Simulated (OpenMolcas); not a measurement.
**GeSe: energy and gradient calculation**

System: GeSe (Germanium monoselenide), SMILES [Ge-]#[Se+].
Method: B3LYP/6-31G*, RKS (OpenMolcas 26.06).

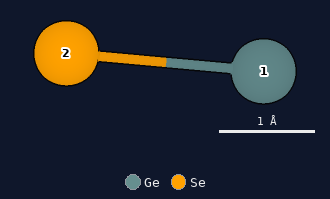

*The structure (ball-and-stick view, seen at a tilt; atoms are numbered from 1 in the order of the input). Sticks mark near contacts.*

Bond lengths as drawn: Ge–Se 2.13 Å.

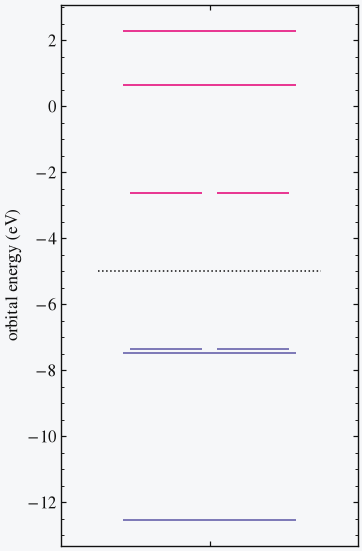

*Orbital energies near the frontier; the dotted line parts filled from empty levels, and levels within 0.02 eV of each other stand side by side.*

Highest filled −7.35 eV, lowest empty −2.62 eV, 4.73 eV apart.

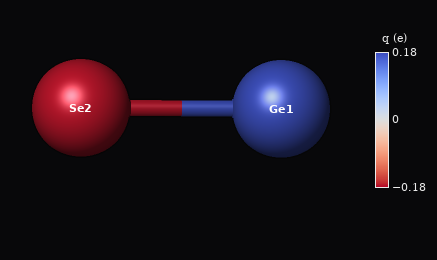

*Mulliken charges, as the colour of each atom (ball-and-stick view, seen at a tilt; atoms are numbered from 1 in the order of the input).*

By element: Ge +0.17 and Se −0.17 e.

The input and output of the run follow.

## The input
```
>>> EXPORT MOLCAS_PRINT=2

&gateway
 baslib=$CurrDir
 coord
 2
 bohr
 Ge     0.00000000     0.00000000     0.00000000
 Se     0.00000000     0.00000000     4.03386419
 basis=6-31Gs
 group=NoSym

&seward
 gridinput
 Grid=UltraFine
 End of Grid

&scf
 ksdft=B3LYP
 thresholds=1e-10 1e-07 1e-07 1e-05
 prorbitals=1 1

&alaska
```

Launch command:
```bash
export MOLCAS_MEM=1860
pymolcas mol.input > mol.log
```

## Output
```
--- Start Module: gateway ---

                                              &GATEWAY

                       available to each process: 1.9 GB of memory, 1 thread

 Basis Set     1 Label: GE.6-31GS
 Basis set is read from library:.
 basistype.tbl is not found

 Basis Set     2 Label: SE.6-31GS
 Basis set is read from library:.
 basistype.tbl is not found

++    Symmetry information:
      ---------------------

                    Character Table for C1

                             E
                    a        1  x, y, xy, Rz, z, xz, Ry, yz, Rx, I
--

++    Basis set information:
      ----------------------

      Basis set label: GE.6-31GS.........

      Electronic valence basis set:
      ------------------
      Associated Effective Charge  32.000000 au
      Associated Actual Charge     32.000000 au
      Nuclear Model: Point charge

      Shell  nPrim  nBasis  Cartesian Spherical Contaminant
         s      22       5        X
         p      16       4        X
         d       5       3        X

      Basis set label: SE.6-31GS.........

      Electronic valence basis set:
      ------------------
      Associated Effective Charge  34.000000 au
      Associated Actual Charge     34.000000 au
      Nuclear Model: Point charge

      Shell  nPrim  nBasis  Cartesian Spherical Contaminant
         s      22       5        X
         p      16       4        X
         d       5       3        X
--

++    Molecular structure info:
      -------------------------

                    ************************************************
                    **** Cartesian Coordinates / bohr, angstrom ****
                    ************************************************

     Center  Label                x              y              z                     x              y              z
        1      GE1              0.000000       0.000000       0.000000              0.000000       0.000000       0.000000
        2      SE2              0.000000       0.000000       4.033864              0.000000       0.000000       2.134629
--

            Nuclear Potential Energy            269.71656673 au

--- Stop Module: gateway /rc=_RC_ALL_IS_WELL_ ---

--- Start Module: seward ---

                                              &SEWARD

                       available to each process: 1.9 GB of memory, 1 thread

               SEWARD will generate:
                  Multipole Moment integrals up to order  2
                  Kinetic Energy integrals
                  Nuclear Attraction integrals (point charge)
                  One-Electron Hamiltonian integrals
                  Velocity integrals
                  Orbital angular momentum around (  0.0000   0.0000   2.0955 )
                  Velocity quadrupole around (  0.0000   0.0000   2.0955 )
                  Two-Electron Repulsion integrals

                   Integrals are discarded if absolute value <: 1.00E-14
                   Integral cutoff threshold is set to       <: 1.00E-16

            Nuclear Potential Energy            269.71656673 au

      Basis set specifications :
      Symmetry species         a
      Basis functions           70

--- Stop Module: seward /rc=_RC_ALL_IS_WELL_ ---
--- Module seward spent 1 second ---

--- Start Module: scf ---

                                                &SCF

                       available to each process: 1.9 GB of memory, 1 thread

 ###############################################################################
 ###     Minimized-density-differences option turned off!                    ###
 ###############################################################################
++    Input section:
      --------------

      Header of the integral files:

      Cartesian coordinates in angstrom:
      -----------------------------------------------------
      No.  Label        X            Y            Z
      -----------------------------------------------------
       1   GE1        0.00000000   0.00000000   0.00000000
       2   SE2        0.00000000   0.00000000   2.13462900
      -----------------------------------------------------
      Nuclear repulsion energy =  269.71656673
--

++    Orbital specifications:
      -----------------------

      Symmetry species               1
                                     a
      Frozen orbitals                0
      Occupied orbitals             33
      Secondary orbitals            37
      Deleted orbitals               0
      Total number of orbitals      70
      Number of basis functions     70
--

      Molecular charge                           0.000

      Numerical integration parameters
      --------------------------------
      Radial quadrature type:                         MHL
      Size of radial grid:                            99
      Lebedev angular grid:                           41
      Angular grid pruned with the crowding factor:  1.00E+10
                                 and fading factor:  1.00E+01
      Screening threshold for integral computation:   1.00E-11
      Radial quadrature accuracy:                     1.00E-25
      Maximum batch size:                             128
      AO values are stored on disk
      The same grid will be used for all iterations.

      DFT functional specifications
      -----------------------------
      Using Libxc version: 6.2.2
      Please cite the following reference:
      S. Lehtola, C. Steigemann, M. J.T. Oliveira, and M. A.L. Marques.,  SoftwareX 7, 1–5 (2018) doi:10.1016/j.softx.2017.11.002

      * B3LYP

++    Optimization specifications:
      ----------------------------

      SCF Algorithm: Conventional
      D(i)-D(i-1) density differences are used
      Number of density matrices in core                 5
      Maximum number of NDDO SCF iterations            400
      Maximum number of HF SCF iterations              400
      Threshold for SCF energy change             1.00E-10
      Threshold for density matrix                1.00E-07
      Threshold for Fock matrix                   1.00E-07
      Threshold for linear dependence             1.00E-09
      Threshold at which DIIS is turned on        1.50E-01
      Maximum depth in the DIIS procedure                5
      Maximum depth in the BFGS Hessian update          30
      Threshold at which QNR/C2DIIS is turned on  7.50E-02
      Threshold for Norm(delta) (QNR/C2DIIS)      1.00E-05
      All orbitals punched on: SCFORB
--

      Input vectors read from INPORB
      Orbital file label: *Guess orbitals

++ Convergence information
                                   B3LYP      iterations: Energy and convergence statistics

Iter     Tot. B3LYP      One-elec.       Two-elec.     Energy      Max Dij or  Max Fij      DNorm      TNorm      AccCon     Time
         Energy          Energy          Energy        Change      Delta Norm                                                in Sec.

 The total and one-electron energies are shifted by a value of      4000. a.u.

   1  -477.632502344 -2913.748957340  2166.399888262   0.00E+00    3.59E-01*   1.68E+00*    1.51E+01   8.28E+02   None         0.
   2  -478.066804575 -2902.896205162  2155.112833852  -4.34E-01*   4.64E-01*   6.47E-02*    5.43E+00   8.26E+02   EDIIS        0.
   3  -477.983507272 -2916.117531128  2168.417457122   8.33E-02*   3.79E-02*   2.69E-02*    1.42E+00   8.29E+02   EDIIS        0.
   4  -478.106045914 -2910.525976180  2162.703363531  -1.23E-01*   2.56E-01*   3.11E-02*    3.54E-01   8.28E+02   c2DIIS       0.
   5  -478.073110524 -2909.106086416  2161.316409158   3.29E-02*   1.12E-02*   1.53E-02*    7.90E-01   8.28E+02   c2DIIS       0.
   6  -478.109865851 -2908.717913144  2160.891480558  -3.68E-02*   2.41E-02*   2.66E-03*    6.20E-02   8.27E+02   QNRc2DIIS    0.
   7  -478.109412778 -2908.264402975  2160.438423462   4.53E-04*   1.79E-02*   7.78E-03*    8.69E-02   8.27E+02   QNRc2DIIS    0.
   8  -478.109934787 -2908.513648461  2160.687146940  -5.22E-04*   8.67E-04*   2.79E-04*    6.36E-02   8.27E+02   QNRc2DIIS    0.
   9  -478.109936344 -2908.565952798  2160.739449719  -1.56E-06*   9.36E-05*   1.02E-04*    4.46E-03   8.27E+02   QNRc2DIIS    0.
  10  -478.109936375 -2908.555771365  2160.729268255  -3.13E-08*   3.71E-05*   3.29E-05*    4.26E-04   8.27E+02   QNRc2DIIS    0.
  11  -478.109936379 -2908.557395795  2160.730892682  -3.25E-09*   9.05E-06    3.71E-06*    1.42E-04   8.27E+02   QNRc2DIIS    0.
  12  -478.109936379 -2908.557505266  2160.731002153  -2.04E-10*   1.95E-06    2.57E-06*    4.51E-05   8.27E+02   QNRc2DIIS    0.
  13  -478.109936379 -2908.557404515  2160.730901402  -2.27E-11    7.53E-07    1.15E-06*    1.00E-05   8.27E+02   QNRc2DIIS    0.
  14  -478.109936379 -2908.557447287  2160.730944174   6.37E-12*   1.08E-07    1.92E-07*    3.29E-06   8.27E+02   QNRc2DIIS    0.
  15  -478.109936379 -2908.557439030  2160.730935916   3.64E-12*   6.55E-09    4.05E-09     6.75E-07   8.27E+02   QNRc2DIIS    0.
  16  -478.109936379 -2908.557439460  2160.730936346   0.00E+00    6.46E-10    7.87E-10     3.28E-08   8.27E+02   QNRc2DIIS    0.

       Convergence after  16 Iterations
--

 *****************************************************************************************************************************
 *                                             SCF/KS-DFT Program, Final results                                             *
 *                                                       Final Results                                                       *
 *****************************************************************************************************************************

::    Total KS-DFT energy                           -4478.1099363789
      One-electron energy                           -6908.5574394598
      Two-electron energy                            2160.7309363464
      Nuclear repulsion energy                        269.7165667345
      Kinetic energy (interpolated)                  4466.7295377114
      Virial theorem                                    1.0025478146
      Total spin, S(S+1)                                0.0000000000
      Total spin, S                                     0.0000000000
      Max non-diagonal density matrix element           0.0000000004
      Max non-diagonal Fock matrix element              0.0000000002

      All orbitals with orbital energies smaller than  E(LUMO)+0.5 are printed

++    Molecular orbitals:
      -------------------

      Title: RKS-DFT orbitals

      Molecular orbitals for symmetry species 1: a

          Orbital            1         2         3         4         5         6         7         8         9        10
          Energy         -453.8931 -398.7866  -58.0893  -52.1453  -52.1453  -52.1452  -49.8434  -44.3685  -44.3685  -44.3662
          Occ. No.          2.0000    2.0000    2.0000    2.0000    2.0000    2.0000    2.0000    2.0000    2.0000    2.0000

          Orbital           11        12        13        14        15        16        17        18        19        20
          Energy           -7.8222   -6.2649   -5.7628   -5.7616   -5.7616   -4.4366   -4.4366   -4.4305   -2.0961   -2.0949
          Occ. No.          2.0000    2.0000    2.0000    2.0000    2.0000    2.0000    2.0000    2.0000    2.0000    2.0000

          Orbital           21        22        23        24        25        26        27        28        29        30
          Energy           -2.0949   -2.0938   -2.0938   -1.2393   -1.2393   -1.2357   -1.2347   -1.2347   -0.6900   -0.4610
          Occ. No.          2.0000    2.0000    2.0000    2.0000    2.0000    2.0000    2.0000    2.0000    2.0000    2.0000

          Orbital           31        32        33        34        35        36        37        38        39        40
          Energy           -0.2752   -0.2701   -0.2701   -0.0964   -0.0964    0.0239    0.0836    0.1741    0.1741    0.1764
          Occ. No.          2.0000    2.0000    2.0000    0.0000    0.0000    0.0000    0.0000    0.0000    0.0000    0.0000

          Orbital           41        42        43        44        45        46
          Energy            0.2421    0.3082    0.3082    0.3457    0.3898    0.3898
          Occ. No.          0.0000    0.0000    0.0000    0.0000    0.0000    0.0000

--

++    Molecular charges:
      ------------------

      Mulliken charges per centre and basis function type
      ---------------------------------------------------

                GE1     SE2
      1s       7.9250  7.8609
      2px      4.4723  5.4934
      2pz      4.8546  5.2356
      2py      4.4723  5.4934
      d200     1.3500  1.3486
      d110     2.0000  2.0000
      d101     2.0255  2.0089
      d020     1.3500  1.3486
      d011     2.0255  2.0089
      d002     1.3508  1.3760
      Total   31.8260 34.1740

      N-E      0.1740 -0.1740

      Total electronic charge=   66.000000

      Total            charge=   -0.000000
--

++    Molecular properties:
      ---------------------

      Charge (e):
                      =   -0.0000
      Dipole Moment (debye):
      Origin of the operator (angstrom)=    0.0000    0.0000    1.1089
                   X= -7.5942E-15               Y=  3.3133E-16               Z= -1.7053E+00           Total=  1.7053E+00
      Quadrupole Moment (debye*angstrom):
      Origin of the operator (angstrom)=    0.0000    0.0000    1.1089
                  XX= -3.4838E+01              XY= -1.4946E-14              XZ=  1.3532E-14              YY= -3.4838E+01
                  YZ=  1.6719E-14              ZZ= -3.5189E+01
      In traceless form (debye*angstrom)
                  XX=  1.7539E-01              XY= -2.2420E-14              XZ=  2.0299E-14              YY=  1.7539E-01
                  YZ=  2.5079E-14              ZZ= -3.5078E-01
--

--- Stop Module: scf /rc=_RC_ALL_IS_WELL_ ---
--- Module scf spent 5 seconds ---

--- Start Module: alaska ---

                                              &ALASKA

                       available to each process: 1.9 GB of memory, 1 thread

                     Threshold for contributions to the gradient: 1.000E-07

                    ********************************************
                    * Symmetry Adapted Cartesian Displacements *
                    ********************************************

           Irreducible representation : a
           Basis function(s) of irrep: x, y, xy, Rz, z, xz, Ry, yz, Rx, I

 Basis Label        Type   Center Phase
   1   GE1          x         1     1
   2   GE1          y         1     1
   3   GE1          z         1     1
   4   SE2          x         2     1
   5   SE2          y         2     1
   6   SE2          z         2     1

                     No automatic utilization of translational and rotational invariance of the energy is employed.

 Rotational correction to the DFT gradient is turned off due to close-to-degeneracy problems!

 DFT contribution computed for a moving grid.

 Conventional ERI gradients!

 **************************************************
 *              Molecular gradients               *
 **************************************************

  Irreducible representation: a
 ------------------------------------------------------------------------------------------
                              X                       Y                       Z
 ------------------------------------------------------------------------------------------
  GE1               7.46674599909245E-16   -8.31441038280656E-16    1.65797104827732E-02
  SE2              -7.38217836198925E-16    8.26697653776032E-16   -1.65797104827732E-02
 ------------------------------------------------------------------------------------------

--- Stop Module: alaska /rc=_RC_ALL_IS_WELL_ ---
--- Module alaska spent 4 seconds ---

.##################.
.# Happy landing! #.
.##################.

    Timing: Wall=12.50 User=10.64 System=1.83
```

## Summary

| quantity | value |
| --- | --- |
| outcome | converged |
| total energy | −4478.109936 hartree |
| basis functions | 70 |
| largest force | 0.853 eV/Å |
| HOMO | −7.35 eV |
| LUMO | −2.62 eV |
| dipole moment | 1.71 debye |
| hardware | 1 thread of Arm Neoverse V1, 24 GiB of memory available, shared host |
| wall time | 13 s |
| peak memory | 0.59 GiB |
